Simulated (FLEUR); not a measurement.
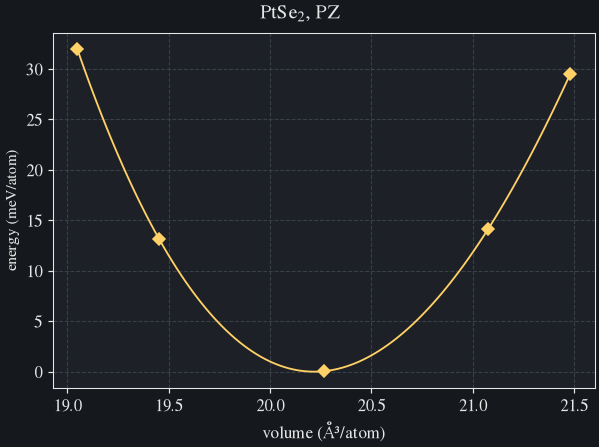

Plotted: energy against volume for PtSe₂, space group P-3m1 (No. 164).

Starting cell:
```
CELL_PARAMETERS angstrom
3.72400 0.00000 0.00000
-1.86200 3.22508 0.00000
0.00000 0.00000 5.06200
ATOMIC_POSITIONS crystal
Pt 0.00000 0.00000 0.00000
Se 0.66667 0.33333 0.75000
Se 0.33333 0.66667 0.25000
```

Method: all-electron LAPW DFT, no spin polarisation; energies at scaled volumes of the given cell, shape and fractions fixed, counted from the fit's minimum, third-order Birch-Murnaghan fit (FLEUR MaX-R8.1 (later development tree)). Level: PZ.

| setting | value |
| --- | --- |
| k mesh | 8×8×5 |
| occupations | Fermi–Dirac |
| smearing width | 0.05 eV |
| potentials | all electron |
| program settings | basis FLAPW, kmax 5.3 1/bohr |

This calculation gives: equilibrium volume 20.22 Å³/atom and bulk modulus 135 GPa.

Now the level changes from PZ to Xalpha. How do these quantities change?

The equilibrium volume rises from 20.22 to 21.21 Å³/atom (+4.9 %) and the bulk modulus falls from 135 to 117 GPa (−13 %).

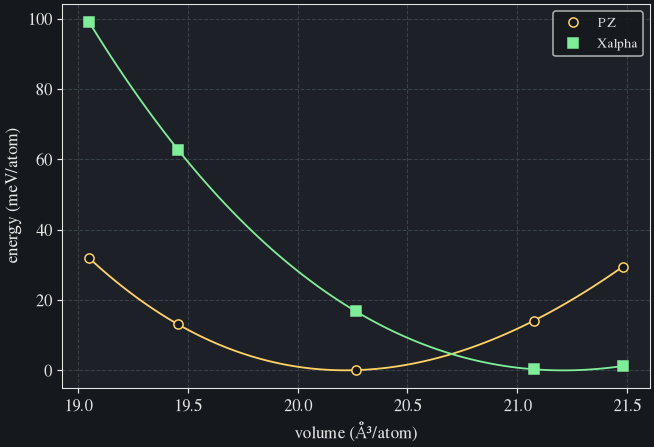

The two results together.

For both, limits of the calculation: spin-orbit coupling left out, heavy elements; shape and atomic fractions are frozen while scaling, which makes layered, chain and framework solids too stiff.

V0 and the bulk modulus come from third-order Birch–Murnaghan fits.
